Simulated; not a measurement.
# The refractive index n and extinction coefficient k of KI

KI (space group Fm3̄m, No. 225), a = 7.066 Å. The response was computed with PBE, for independent particles, on a mesh of 8 × 8 × 8 k-points with the bands interpolated in between, with Gaussian lines of 0.17 eV full width. The curves follow from the dielectric function.

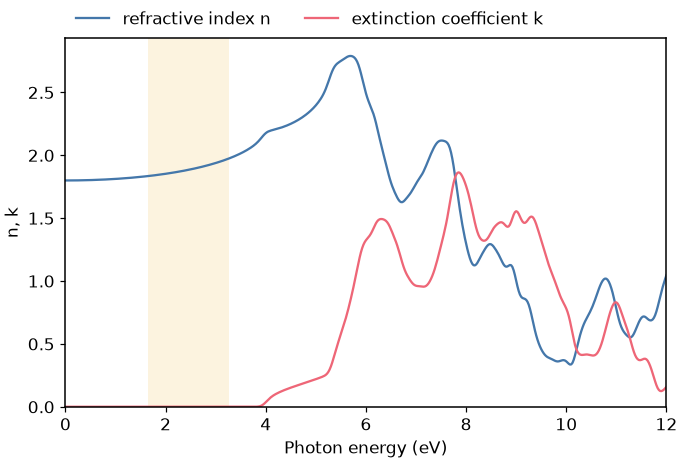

Far below the gap n is 1.80, and at 3 eV it has grown to 1.94. The smallest vertical gap is 3.97 eV. n is largest at 5.7 eV, with 2.79. k, which sets how fast the wave dies away, is largest at 7.8 eV (1.86). Visible light is shaded. All of it lies below the calculated gap, so a perfect crystal would be colourless at this level.

Excitons, which would raise the index near the gap, are left out. Local fields are left out too. Since PBE tends to underestimate gaps, a measured index is probably lower. Spin–orbit coupling, sizeable for I, isn't included.

Cost of the run (SCF, optical response and bands, PBE, KI, 2 atoms, k-mesh 6×6×6, cutoff 420 eV, dense mesh 8×8×8): 6.5 s of wall time on 4 threads of Intel Xeon at 2.60GHz (Ice Lake), shared host.
